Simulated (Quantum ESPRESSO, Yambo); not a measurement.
# Excitons of GaN (F-43m): kernels and approximations, part 3 of 4

Aim: the absorption spectrum of GaN (F-43m) with electron-hole interaction, and what each part of the kernel does.

Quantum ESPRESSO 7.5 and Yambo 5.3.0; PBE and many-body steps on it, plane waves. Known limits of the many-body steps: not at the basis limit; no spin-orbit coupling; coarse k mesh; bindings not settled in the k mesh.

So far. Step 8 (Triplet (no exchange term)): The lowest triplet lies at 2.153 eV; without spin-orbit coupling triplets are dark, so no spectrum is read. Step 9 (Empty states on the mesh, 6×6×6 mesh, 21 bands): On this mesh the gap is 1.753 eV.

## Step 11: k mesh (6×6×6)

This step: Bethe-Salpeter equation on PBE with a scissors shift, plane waves, norm-conserving pseudopotentials.

bse6.in

```
optics
bss
bse
em1s
dipoles
rim_cut
RandQpts= 1000000
RandGvec= 1 RL
Chimod= "HARTREE"
BSKmod= "SEX"
BSEmod= "resonant"
BSSmod= "d"
BSENGexx= 20 Ry
BSENGBlk= 4 Ry
% BSEQptR
 1 | 1 |
%
% BSEBands
 11 | 14 |
%
% BEnRange
 0 | 5 | eV
%
% BDmRange
 0.1 | 0.1 | eV
%
BEnSteps= 101
% BLongDir
 1 | 0 | 0 |
%
% BndsRnXs
 5 | 21 |
%
NGsBlkXs= 4 Ry
% LongDrXs
 1 | 1 | 1 |
%
% KfnQP_E
 0.778 | 1.0 | 1.0 |
%
WRbsWF
FFTGvecs= 47 Ry
```

On the command line:

```
OMP_NUM_THREADS=1 mpirun -n 8 yambo -F bse6.in -J bse6 -C bse6 > bse6.log
```

Output:

```text
 Yambo, version 5.3.0

 [02] CORE Variables Setup
 =========================

  [... cell, symmetries and grids as in the set-up ...]

  [02.05] Energies & Occupations
  ==============================

  [X] === General ===
  [X] Electronic Temperature                        :  0.000000  0.000000 [eV K]
  [X] Bosonic    Temperature                        :  0.000000  0.000000 [eV K]
  [X] Finite Temperature mode                       : no
  [X] El. density                                   :  0.11360E+25 [cm-3]
  [X] Fermi Level                                   :  11.62933 [eV]

  [X] === Gaps and Widths ===
  [X] Conduction Band Min                           :  1.752814 [eV]
  [X] Valence Band Max                              :  0.000000 [eV]
  [X] Filled Bands                                  :  13
  [X] Empty Bands                                   :  14  21
  [X] Direct Gap                                    :  1.752814 [eV]
  [X] Direct Gap localized at k                     :  1
  [X] Indirect Gap                                  :  1.752814 [eV]
  [X] Indirect Gap between kpts                     :  1  1
  [X] Last valence band width                       :  3.416006 [eV]
  [X] 1st conduction band width                     :  4.787586 [eV]

 [03] Transferred momenta grid and indexing
 ==========================================

 [BZ sampling] Q-grid is User defined and/or read from the database

 IBZ Q-points                                      :  16
 BZ  Q-points                                      :  216

 K/Q-points units:
 rlu = crystal or reduced units; cc = cartesian coordinates; iku = interal k-units

 Q [ 1]         [rlu]:  0.000000  0.000000  0.000000
 Q [ 2]         [rlu]:  0.28534E-17  0.28534E-17  0.16667
[...]

 [11] Game Over & Game summary
```

This step gave:

```
transitions in the window                                      : 648
direct gap of the transition levels                            : 2.531 eV
lowest state                                                   : 2.211 eV
first strong exciton (over a fiftieth of the strongest listed) : 2.211 eV
binding of the lowest state below the direct gap               : 0.3199 eV
Coulomb term of one mesh cell                                  : 0.3748 eV
```

The binding is 0.85 times the screened Coulomb term of one mesh cell (0.37 eV), so it is not shown settled.

The lowest state lies at 2.211 eV, 0.320 eV under the direct gap.

## Step 12: Triplet (no exchange term)

bse7.in, as its differences from bse6.in of step 11:

```diff
@@ -12,3 +12,3 @@
 BSSmod= "d"
-BSENGexx= 20 Ry
+BSENGexx= 1 RL
 BSENGBlk= 4 Ry
```

On the command line:

```
OMP_NUM_THREADS=1 mpirun -n 8 yambo -F bse7.in -J bse7,bse6_W -C bse7 > bse7.log
```

Output:

```text
 Yambo, version 5.3.0

 [02] CORE Variables Setup
 =========================

  [... cell, symmetries and grids as in the set-up ...]

  [02.05] Energies & Occupations
  ==============================

  [X] === General ===
  [X] Electronic Temperature                        :  0.000000  0.000000 [eV K]
  [X] Bosonic    Temperature                        :  0.000000  0.000000 [eV K]
  [X] Finite Temperature mode                       : no
  [X] El. density                                   :  0.11360E+25 [cm-3]
[...]

 [11] Game Over & Game summary
[key lines of the parts left out:]
```

The lowest triplet lies at 2.191 eV; without spin-orbit coupling triplets are dark, so no spectrum is read.

## Step 13: Empty states on the mesh, 8×8×8 mesh, 21 bands

This step: Quantum ESPRESSO 7.5; DFT, PBE, plane waves, norm-conserving pseudopotentials.

pw.in

```
&control
  calculation = 'nscf'
  prefix = 'x'
  outdir = 'o'
  pseudo_dir = 'pseudo'
/
&system
  ibrav = 0
  nat = 2
  ntyp = 2
  ecutwfc = 104.0
  nbnd = 21
  force_symmorphic = .true.
/
&electrons
  conv_thr = 1e-9
  electron_maxstep = 80
  diago_full_acc = .true.
  diago_thr_init = 5e-6
/
ATOMIC_SPECIES
  Ga 69.723 Ga.upf
  N 14.007 N.upf
CELL_PARAMETERS angstrom
  0.0000000000 2.2535006075 2.2535006075
  2.2535006075 0.0000000000 2.2535006075
  2.2535006075 2.2535006075 0.0000000000
ATOMIC_POSITIONS crystal
  Ga 0.0000000000 0.0000000000 0.0000000000
  N 0.7500000000 0.7500000000 0.7500000000
K_POINTS automatic
  8 8 8 0 0 0
```

On the command line:

```
OMP_NUM_THREADS=1 mpirun -n 8 pw.x -nk 4 -in pw.in > pw.out
```

Output:

```text
[banner, memory and clock lines left out]
Program PWSCF v.7.5 starts

     Atomic positions and unit cell read from directory:
     o/x.save/

     Message from routine setup:
     using ibrav=0 with symmetry is DISCOURAGED, use correct ibrav instead

     bravais-lattice index     =            0
     lattice parameter (alat)  =       6.0224  a.u.
     unit-cell volume          =     154.4542 (a.u.)^3
     number of atoms/cell      =            2
     number of atomic types    =            2
     number of electrons       =        26.00
[...]
-130.4589 -81.1980 -81.1977 -81.1977  -4.1100  -1.8657  -1.8657  -1.8192
    -1.5776  -1.5776  10.1105  11.4684  11.4684  14.5249  21.2757  22.2265
    22.2265  28.8497  28.8497  28.9137  31.2144

          k = 0.1768 0.1768-0.1768 (  2764 PWs)   bands (ev):

  -130.4589 -81.1984 -81.1979 -81.1979  -3.7464  -1.8262  -1.8262  -1.5707
    -1.5707  -1.5071   7.7858  11.1118  11.1118  15.7170  20.4400  22.4403
    22.4403  27.6520  28.4742  28.4742  34.2564

          k = 0.2652 0.2652-0.2652 (  2776 PWs)   bands (ev):

     [... further k-points ...]

     highest occupied, lowest unoccupied level (ev):    11.6293   13.3821

     XML data file, pseudopotentials, collected wavefunctions
```

It took 1.8 s on 8 MPI ranks; peak memory 0.05 GiB.

This step gave:

```
gap                                                           : 1.753 eV
k of the valence top                                          : 0, 0, 0
k of the conduction bottom                                    : 0, 0, 0
least direct gap                                              : 1.753 eV
k points computed                                             : 29
lowest point of the top converged band, above the valence top : 18.82 eV
```

On this mesh the gap is 1.753 eV.

## Step 14: Conversion and set-up

This step: Yambo 5.3.0; conversion and set-up on PBE, plane waves, norm-conserving pseudopotentials.

On the command line:

```
(cd o/x.save; p2y > p2y.log; mv SAVE ../..); yambo > setup.log
```

Output:

```text
 Yambo, version 5.3.0

 [02] CORE Variables Setup
 =========================

  [02.01] Unit cells
  ==================

  Cell kind             :  FCC
  Atoms in the cell     :  Ga  N
  number of Ga atoms    :  1
  number of N  atoms    :  1

  List of atomic masses
  Mass of Ga    :  69.72300
  Mass of N     :  14.00700

  List of atomic coordinates    : [cc]
  Ga1       :  0.000000  0.000000  0.000000  order 1
  N1       :  6.387748  6.387748  6.387748  order 2

  Alat factors          :  4.258499  4.258499  4.258499 [a.u.]
  Direct lattice volume :  154.4542 [a.u.]
[...]
Q [ 1]         [rlu]:  0.000000  0.000000  0.000000
 Q [ 2]         [rlu]:  0.53785E-17  0.53785E-17  0.12500
 Q [ 3]         [rlu]:  0.10757E-16  0.10757E-16  0.25000
[...]
Q [ 8]         [rlu]: -0.16998E-16  0.12500      0.37500
 Q [ 9]         [rlu]: -0.15630E-16  0.12500      0.50000
 Q [10]         [rlu]: -0.59137E-16  0.12500     -0.37500
     [... 17 further rows ...]
 Q [28]         [rlu]:  0.125000 -0.500000 -0.375000
 Q [29]         [rlu]:  0.250000 -0.500000 -0.250000

  [03.01] X indexes
  =================

   [03.01.01] Sigma indexes
   ========================

 [06] Game Over & Game summary
```

## Step 15: k mesh (8×8×8)

This step: Bethe-Salpeter equation on PBE with a scissors shift, plane waves, norm-conserving pseudopotentials.

bse9.in, as its differences from bse7.in of step 12:

```diff
@@ -12,3 +12,3 @@
 BSSmod= "d"
-BSENGexx= 1 RL
+BSENGexx= 20 Ry
 BSENGBlk= 4 Ry
```

On the command line:

```
OMP_NUM_THREADS=1 mpirun -n 8 yambo -F bse9.in -J bse9 -C bse9 > bse9.log
```

Output:

```text
 Yambo, version 5.3.0

 [02] CORE Variables Setup
 =========================

  [... cell, symmetries and grids as in the set-up ...]

  [02.05] Energies & Occupations
  ==============================

  [X] === General ===
  [X] Electronic Temperature                        :  0.000000  0.000000 [eV K]
  [X] Bosonic    Temperature                        :  0.000000  0.000000 [eV K]
  [X] Finite Temperature mode                       : no
  [X] El. density                                   :  0.11360E+25 [cm-3]
[...]
==========================================================

   [BSE] Exchange components :  283
   [BSE] Correlation components :   27  229

    [08.01.05.01] Screened interaction header I/O
    =============================================

    [08.01.05.02] Main kernel loop
    ==============================

    [08.01.05.03] Wave-Function Phases
    ==================================

    [BSE] WF phases found       :  50.30532 [o/o]

   [08.01.06] BSE solver(s) @q1
   ============================

   [SLK-Digonalization]  Pools        :  2
   [SLK-Digonalization]  BLACS grid   :  2  2

   [08.01.07] Diago Solver @q1
   ===========================

 [11] Game Over & Game summary
```

This step gave:

```yaml
transitions_in_the_window: 1536
direct_gap_of_the_transition_levels: 2.531 eV
lowest_state: 2.264 eV
first_strong_exciton_over_a_fiftieth_of_the_strongest_listed: 2.264 eV
binding_of_the_lowest_state_below_the_direct_gap: 0.2672 eV
coulomb_term_of_one_mesh_cell: 0.3079 eV
```

The binding is 0.87 times the screened Coulomb term of one mesh cell (0.31 eV), so it is not shown settled.

The lowest state lies at 2.264 eV, 0.267 eV under the direct gap.

The ε₂ has structure finer than the step of the table below, so its rows give means over 0.5 eV, whole bins alone (the curve runs from 0 to 5 eV). Peaks (eV: height): BSE 2.25: 4.65, 3.50: 8.91, 4.25: 3.28, 4.65: 4.71; no electron-hole interaction 2.55: 3.41, 3.85: 5.83, 4.50: 2.40, 4.90: 2.87.

Field along x; broadening 0.1 eV; transition window only. Limits: finite bands, cutoff and mesh; no spin-orbit coupling; exciton not shown settled in the k mesh. The ε₂ by photon energy; means over each step:

```csv
photon energy (eV),BSE,no electron-hole interaction
0.5,0.0496,0.0333
1.0,0.0741,0.0456
1.5,0.147,0.0731
2.0,1.24,0.202
2.5,1.54,1.71
3.0,0.620,0.354
3.5,4.37,0.959
4.0,1.60,2.58
4.5,2.88,1.46
```

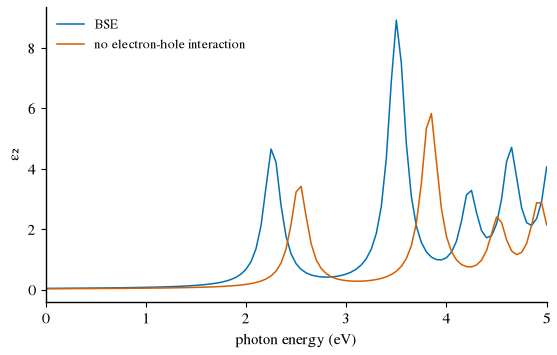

ε₂ against photon energy.

## Step 16: Triplet (no exchange term)

bse10.in, as its differences from bse9.in of step 15:

```diff
@@ -12,3 +12,3 @@
 BSSmod= "d"
-BSENGexx= 20 Ry
+BSENGexx= 1 RL
 BSENGBlk= 4 Ry
```

On the command line:

```
OMP_NUM_THREADS=1 mpirun -n 8 yambo -F bse10.in -J bse10,bse9_W -C bse10 > bse10.log
```

Output:

```text
 Yambo, version 5.3.0

 [02] CORE Variables Setup
 =========================

  [... cell, symmetries and grids as in the set-up ...]

  [02.05] Energies & Occupations
  ==============================

  [X] === General ===
  [X] Electronic Temperature                        :  0.000000  0.000000 [eV K]
  [X] Bosonic    Temperature                        :  0.000000  0.000000 [eV K]
  [X] Finite Temperature mode                       : no
  [X] El. density                                   :  0.11360E+25 [cm-3]
[...]
=========================================

  [WARNING] [r,Vnl^pseudo] included in position and velocity dipoles.

  [WARNING] In case H contains other non local terms, these are neglected

 [07] Static Dielectric Matrix
 =============================

    [08.01.05.02] Main kernel loop
    ==============================

    [08.01.05.03] Wave-Function Phases
    ==================================

    [BSE] WF phases found       :  50.30532 [o/o]

   [08.01.06] BSE solver(s) @q1
   ============================

   [SLK-Digonalization]  Pools        :  2
   [SLK-Digonalization]  BLACS grid   :  2  2

   [08.01.07] Diago Solver @q1
   ===========================

 [11] Game Over & Game summary
```

The lowest triplet lies at 2.254 eV; without spin-orbit coupling triplets are dark, so no spectrum is read.

## Step 17: Empty states on the mesh, 10×10×10 mesh, 21 bands

This step: Quantum ESPRESSO 7.5; DFT, PBE, plane waves, norm-conserving pseudopotentials.

Changes to pw.in since step 13:

```diff
@@ -31,2 +31,2 @@
 K_POINTS automatic
-  8 8 8 0 0 0
+  10 10 10 0 0 0
```

On the command line:

```
OMP_NUM_THREADS=1 mpirun -n 8 pw.x -nk 4 -in pw.in > pw.out
```

Output:

```text
[banner, memory and clock lines left out]
Program PWSCF v.7.5 starts

     Atomic positions and unit cell read from directory:
     o/x.save/

     Message from routine setup:
     using ibrav=0 with symmetry is DISCOURAGED, use correct ibrav instead

     bravais-lattice index     =            0
     lattice parameter (alat)  =       6.0224  a.u.
     unit-cell volume          =     154.4542 (a.u.)^3
     number of atoms/cell      =            2
     number of atomic types    =            2
     number of electrons       =        26.00
[...]
-130.4589 -81.1978 -81.1977 -81.1977  -4.1670  -1.8725  -1.8725  -1.8454
    -1.5772  -1.5772  10.5376  11.5234  11.5234  14.2336  21.4874  22.1535
    22.1535  29.1411  29.1411  29.1923  30.7284

          k = 0.1414 0.1414-0.1414 (  2761 PWs)   bands (ev):

  -130.4589 -81.1983 -81.1978 -81.1978  -3.8965  -1.8415  -1.8415  -1.6762
    -1.5758  -1.5758   8.7315  11.2626  11.2626  15.3135  20.6958  22.4115
    22.4115  28.0746  28.3857  28.3857  33.0460

          k = 0.2121 0.2121-0.2121 (  2785 PWs)   bands (ev):

     [... further k-points ...]

     highest occupied, lowest unoccupied level (ev):    11.6293   13.3821

     XML data file, pseudopotentials, collected wavefunctions
```

Run time: 2.2 s. Hardware: 8 MPI ranks; peak memory 0.35 GiB; 16 s of CPU time.

Numbers from this step:

| Item | Value |
| --- | --- |
| gap | 1.753 eV |
| k of the valence top | 0, 0, 0 |
| k of the conduction bottom | 0, 0, 0 |
| least direct gap | 1.753 eV |
| k points computed | 47 |
| lowest point of the top converged band, above the valence top | 18.82 eV |

On this mesh the gap is 1.753 eV.

## Step 18: Conversion and set-up

This step: Yambo 5.3.0; conversion and set-up on PBE, plane waves, norm-conserving pseudopotentials.

On the command line:

```
(cd o/x.save; p2y > p2y.log; mv SAVE ../..); yambo > setup.log
```

Output:

```text
 Yambo, version 5.3.0

 [02] CORE Variables Setup
 =========================

  [02.01] Unit cells
  ==================

  Cell kind             :  FCC
  Atoms in the cell     :  Ga  N
  number of Ga atoms    :  1
  number of N  atoms    :  1

  List of atomic masses
  Mass of Ga    :  69.72300
  Mass of N     :  14.00700

  List of atomic coordinates    : [cc]
  Ga1       :  0.000000  0.000000  0.000000  order 1
  N1       :  6.387748  6.387748  6.387748  order 2

  Alat factors          :  4.258499  4.258499  4.258499 [a.u.]
  Direct lattice volume :  154.4542 [a.u.]
[...]
Q [ 1]         [rlu]:  0.000000  0.000000  0.000000
 Q [ 2]         [rlu]: -0.21427E-17 -0.21427E-17  0.10000
 Q [ 3]         [rlu]:  0.64851E-18  0.64851E-18  0.20000
[...]
Q [ 8]         [rlu]: -0.41477E-17  0.10000      0.20000
 Q [ 9]         [rlu]:  0.64851E-18  0.10000      0.30000
 Q [10]         [rlu]: -0.19561E-17  0.10000      0.40000
     [... 35 further rows ...]
 Q [46]         [rlu]:  0.200000  0.400000 -0.300000
 Q [47]         [rlu]:  0.200000 -0.500000 -0.300000

  [03.01] X indexes
  =================

   [03.01.01] Sigma indexes
   ========================

 [06] Game Over & Game summary
```

(Part 3 of 4 ends here.)

[Paths, hosts, dates, memory and timing lines, banners, echoed tables and standing remarks are left out of the program output.]

[Logs are printed without paths, hosts, clocks, repeated set-up lines and the standing remarks that a program may print on its own settings, such as how far it seeks lower states.]

[Runs of the session that timed out or met a known fault of the program may be left out.]

[Hosts, paths, dates, database ids (printed as entryN), source tags and the programs' standing remarks are cut or masked in the printed files.]
